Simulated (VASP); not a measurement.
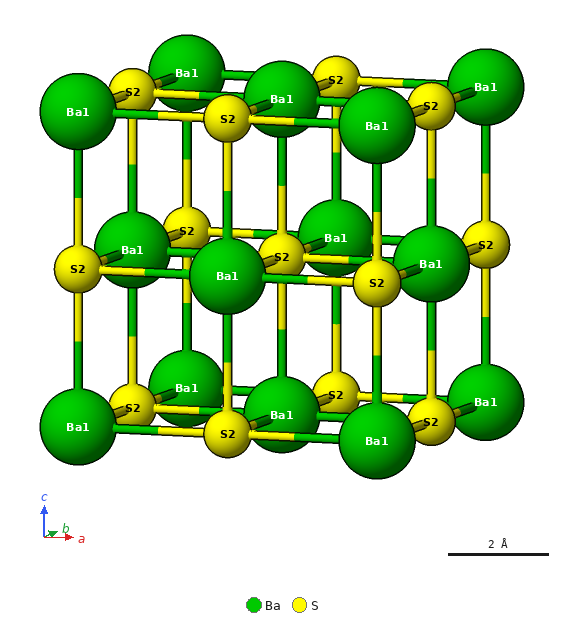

The structure as given in the input (ball-and-stick view of the cell 4 times as large as that of the calculation, set on its symmetry axes, seen slightly off an axis; atoms are numbered from 1 in the order of the input). An atom can appear more than once, as a periodic image.

Band-structure run, with input and output: BaS (part 1 of 2)

The run: band-structure run of BaS (Fm-3m, 2 atoms in the cell). Method and program: Kohn-Sham DFT of a periodic cell, LDA, spin-orbit coupling, VASP PAW LDA potentials, recommended, no spin polarisation (VASP 6.6.1).

The structure derives from an entry of the Crystallography Open Database.

## OSZICAR
```
N       E                     dE             d eps       ncg     rms          rms(c)
DAV:   1     0.975256255101E+02    0.97526E+02   -0.69224E+03   768   0.116E+03
DAV:   2    -0.514619625097E+01   -0.10267E+03   -0.96273E+02  1088   0.214E+02
DAV:   3    -0.117107165463E+02   -0.65645E+01   -0.65215E+01  1056   0.572E+01
DAV:   4    -0.118906272433E+02   -0.17991E+00   -0.17972E+00  1200   0.874E+00
DAV:   5    -0.118923856721E+02   -0.17584E-02   -0.17580E-02   944   0.878E-01    0.484E+00
RMM:   6    -0.113817613753E+02    0.51062E+00   -0.10377E+00   825   0.411E+00    0.342E+00
RMM:   7    -0.113694810271E+02    0.12280E-01   -0.45205E-01   925   0.260E+00    0.203E+00
RMM:   8    -0.113712614866E+02   -0.17805E-02   -0.12661E-01   870   0.190E+00    0.715E-01
RMM:   9    -0.113638253858E+02    0.74361E-02   -0.27135E-02  1044   0.769E-01    0.411E-01
RMM:  10    -0.113642297753E+02   -0.40439E-03   -0.11104E-02  1072   0.379E-01    0.201E-01
[... 114 further cycles ...]
DAV:   9    -0.198870515342E+04   -0.10683E-07      712
       N       E                     dE             ncg
DAV:   1     0.381915049491E+04   -0.41725E+04      384
DAV:   2     0.307283221111E+04   -0.74632E+03      568
DAV:   3     0.302764371138E+04   -0.45188E+02      504
DAV:   4     0.302632827249E+04   -0.13154E+01      576
DAV:   5     0.302629851956E+04   -0.29753E-01      512
DAV:   6     0.302629811530E+04   -0.40426E-03      568
DAV:   7     0.302629810565E+04   -0.96523E-05      520
DAV:   8     0.302629810554E+04   -0.10971E-06      448
DAV:   9     0.302629810554E+04   -0.33165E-08      376
```

## Parts of OUTCAR
```
PREC = Accurate
   ENCUT = 520
   EDIFF = 1E-7
   ISMEAR = 0
   LREAL = False
   LASPH = True
   NELM = 100
   ISIF = 2
   LORBIT = 11
   LSORBIT = True
   GGA = CA

 ion  position               nearest neighbor table
   1  0.000  0.000  0.000-   2 3.19   2 3.19   2 3.19   2 3.19   2 3.19   2 3.19
   2  0.500  0.500  0.500-   1 3.19   1 3.19   1 3.19   1 3.19   1 3.19   1 3.19

  LATTYP: Found a face centered cubic cell.
 ALAT       =     6.3875000000

  Lattice vectors:

 A1 = (   0.0000000000,   3.1937500000,   3.1937500000)
 A2 = (   3.1937500000,   0.0000000000,   3.1937500000)
 A3 = (   3.1937500000,   3.1937500000,   0.0000000000)

Analysis of symmetry for initial positions (statically):
=====================================================================
 Subroutine PRICEL returns:
 Original cell was already a primitive cell.

 Routine SETGRP: Setting up the symmetry group for a
 face centered cubic supercell.

 Subroutine GETGRP returns: Found 48 space group operations
 (whereof 48 operations were pure point group operations)
 out of a pool of 48 trial point group operations.

The static configuration has the point symmetry O_h .

Analysis of symmetry for dynamics (positions and initial velocities):
=====================================================================
 Subroutine PRICEL returns:
 Original cell was already a primitive cell.

 Routine SETGRP: Setting up the symmetry group for a
 face centered cubic supercell.

 Subroutine GETGRP returns: Found 48 space group operations
 (whereof 48 operations were pure point group operations)
 out of a pool of 48 trial point group operations.

The dynamic configuration has the point symmetry O_h .

Analysis of structural, dynamic, and magnetic symmetry:
=====================================================================
 Subroutine PRICEL returns:
 Original cell was already a primitive cell.

 Routine SETGRP: Setting up the symmetry group for a
 face centered cubic supercell.

 Subroutine GETGRP returns: Found 48 space group operations
 (whereof 48 operations were pure point group operations)
 out of a pool of 48 trial point group operations.

The overall configuration has the point symmetry O_h .

 Subroutine INISYM returns: Found 48 space group operations
 (whereof 48 operations are pure point group operations),
 and found     1 'primitive' translations

----------------------------------------------------------------------------------------

                                     Primitive cell

  volume of cell :      65.1527

  direct lattice vectors                    reciprocal lattice vectors
     0.000000000  3.193750000  3.193750000    -0.156555773  0.156555773  0.156555773
     3.193750000  0.000000000  3.193750000     0.156555773 -0.156555773  0.156555773
     3.193750000  3.193750000  0.000000000     0.156555773  0.156555773 -0.156555773

  length of vectors
     4.516644565  4.516644565  4.516644565     0.271162553  0.271162553  0.271162553

  position of ions in fractional coordinates (direct lattice)
     0.000000000  0.000000000  0.000000000
     0.500000000  0.500000000  0.500000000

  ion indices of the primitive-cell ions
   primitive index   ion index
                 1           1
                 2           2

----------------------------------------------------------------------------------------

 KPOINTS: Automatic mesh

Automatic generation of k-mesh.
 Grid dimensions read from file:
 generate k-points for:    6    6    6

 Generating k-lattice:

  Cartesian coordinates                     Fractional coordinates (reciprocal lattice)
    -0.026092629  0.026092629  0.026092629     0.166666667  0.000000000  0.000000000
     0.026092629 -0.026092629  0.026092629     0.000000000  0.166666667  0.000000000
     0.026092629  0.026092629 -0.026092629     0.000000000  0.000000000  0.166666667

  Length of vectors
     0.045193759  0.045193759  0.045193759

  Shift w.r.t. Gamma in fractional coordinates (k-lattice)
     0.000000000  0.000000000  0.000000000

 Subroutine IBZKPT returns following result:
 ===========================================

 Found     16 irreducible k-points:

 Following reciprocal coordinates:
            Coordinates               Weight
  0.000000  0.000000  0.000000      1.000000
  0.166667  0.000000  0.000000      8.000000
  0.333333  0.000000  0.000000      8.000000
  0.500000  0.000000  0.000000      4.000000
  0.166667  0.166667  0.000000      6.000000
  0.333333  0.166667  0.000000     24.000000
  0.500000  0.166667  0.000000     24.000000
 -0.333333  0.166667  0.000000     24.000000
 -0.166667  0.166667  0.000000     12.000000
  0.333333  0.333333  0.000000      6.000000
  0.500000  0.333333  0.000000     24.000000
 -0.333333  0.333333  0.000000     12.000000
  0.500000  0.500000  0.000000      3.000000
  0.500000  0.333333  0.166667     24.000000
 -0.333333  0.333333  0.166667     24.000000
 -0.333333  0.500000  0.166667     12.000000
   k-points           NKPTS =     16   k-points in BZ     NKDIM =     16   number of bands    NBANDS=     24
   number of dos      NEDOS =    301   number of ions     NIONS =      2
   total plane-waves  NPLWV =  46656
   dimension x,y,z NGX =    36 NGY =   36 NGZ =   36
   dimension x,y,z NGXF=    72 NGYF=   72 NGZF=   72
   ions per type =               1   1
   NGX,Y,Z   is equivalent  to a cutoff of  13.25, 13.25, 13.25 a.u.
   NGXF,Y,Z  is equivalent  to a cutoff of  26.50, 26.50, 26.50 a.u.
 SYSTEM =  unknown system
   PREC   = accura    normal or accurate (medium, high low for compatibility)
   ISTART =      0    job   : 0-new  1-cont  2-samecut
   ICHARG =      2    charge: 1-file 2-atom 10-const
   ISPIN  =      1    spin polarized calculation?
   LNONCOLLINEAR =      T non collinear calculations
   LSORBIT =      T    spin-orbit coupling
   LASPH  =      T    aspherical Exc in radial PAW
   ENCUT  =  520.0 eV  38.22 Ry    6.18 a.u.   8.40  8.40  8.40*2*pi/ulx,y,z
   NELM   =    100;   NELMIN=  2; NELMDL= -5     # of ELM steps
   EDIFF  = 0.1E-06   stopping-criterion for ELM
   LREAL  =      F    real-space projection
   EDIFFG = 0.1E-05   stopping-criterion for IOM
   NSW    =      0    number of steps for IOM
   IBRION =     -1    ionic relax: 0-MD 1-quasi-New 2-CG
   NFREE  =      0    steps in history (QN), initial steepest desc. (CG)
   ISIF   =      2    stress and relaxation
   ISYM   =      2    0-nonsym 1-usesym 2-fastsym
   POTIM  = 0.5000    time-step for ionic-motion
   TEBEG  =    0.0;   TEEND  =   0.0 temperature during run
   PSTRESS=    0.0 pullay stress
   NELECT =      16.0000    total number of electrons
   NUPDOWN=      -1.0000    fix difference up-down
   EMIN   =  10.00;   EMAX   =-10.00  energy-range for DOS
   EFERMI =   0.00;   METHOD = LEGACY
   ISMEAR =     0;   SIGMA  =   0.02  broadening in eV -4-tet -1-fermi 0-gaus
   EFERMI_NEDOS =   21; number of points for ismear=-14 and -15
   IALGO  =     68    algorithm
   IMIX   =      4    mixing-type and parameters
     AMIX     =   0.40;   BMIX     =  1.00
     AMIX_MAG =   1.60;   BMIX_MAG =  1.00
  volume/ion in A,a.u.               =      32.58       219.84
  Fermi-wavevector in a.u.,A,eV,Ry     =   1.025189  1.937326 14.299891  1.051012
  Thomas-Fermi vector in A             =   2.159016
   LORBIT       =     11    0 simple, 1 ext, 2 COOP (PROOUT), +10 PAW based schemes
   GGA     = CA    functional components
   LHFCALC =     F    Hartree Fock is set to
   AEXX    =    0.0000 exact exchange contribution
   IVDW    =     0    specifies the selected vdW correction
   LEPSILON=     F    determine dielectric tensor
   LRPA    =     F    only Hartree local field effects (RPA)
 RMM-DIIS sequential band-by-band and
 Gauss-broadening in eV      SIGMA  =   0.02
  energy-cutoff  :      520.00
  volume of cell :       65.15
 maximum number of plane-waves:      3614
 NGX is ok and might be reduce to    36
   NGX = 17   NGY = 17   NGZ = 17

 number of electron      16.0000001 magnetization      -0.0000000     -0.0000000     -0.0000000

 number of electron      16.0000001 magnetization       0.0000000      0.0000000      0.0000000

 number of electron      16.0000001 magnetization       0.0000000     -0.0000000      0.0000000

 number of electron      16.0000001 magnetization      -0.0000000     -0.0000000      0.0000000

 Free energy of the ion-electron system (eV)
  ---------------------------------------------------
  ext. energy  EPLUGINS =         0.00000000
  ---------------------------------------------------
  free energy    TOTEN  =       -11.36455220 eV

  energy without entropy =      -11.36455220  energy(sigma->0) =      -11.36455220

 E-fermi :   1.4322     XC(G=0):  -8.9929     alpha+bet : -9.5848

 val. band max:        1.2905749271   @ k =   0.0000   0.0000   0.0000
 cond. band min:       3.1406344506   @ k =   0.5000   0.5000   0.0000
 fundamental gap:      1.8500595235
 Fermi energy:         1.4322396539

 k-point     1 :       0.0000    0.0000    0.0000
  band No.  band energies     occupation
      1     -24.7619      1.00000
      2     -24.7619      1.00000
      3     -11.1991      1.00000
      4     -11.1991      1.00000
      5      -9.2042      1.00000
      6      -9.2042      1.00000
      7      -9.2042      1.00000
      8      -9.2042      1.00000
      9      -9.0754      1.00000
     10      -9.0754      1.00000
     11       1.1420      1.00000
     12       1.1420      1.00000
     13       1.2906      1.00000
     14       1.2906      1.00000
     15       1.2906      1.00000
     16       1.2906      1.00000
     17       4.5515      0.00000
     18       4.5515      0.00000
     19       4.9149      0.00000
     20       4.9149      0.00000
     21       4.9149      0.00000
     22       4.9149      0.00000
     23       4.9804      0.00000
     24       4.9804      0.00000
```

The command was `mpirun -np 2 vasp_ncl > vasp.out`.
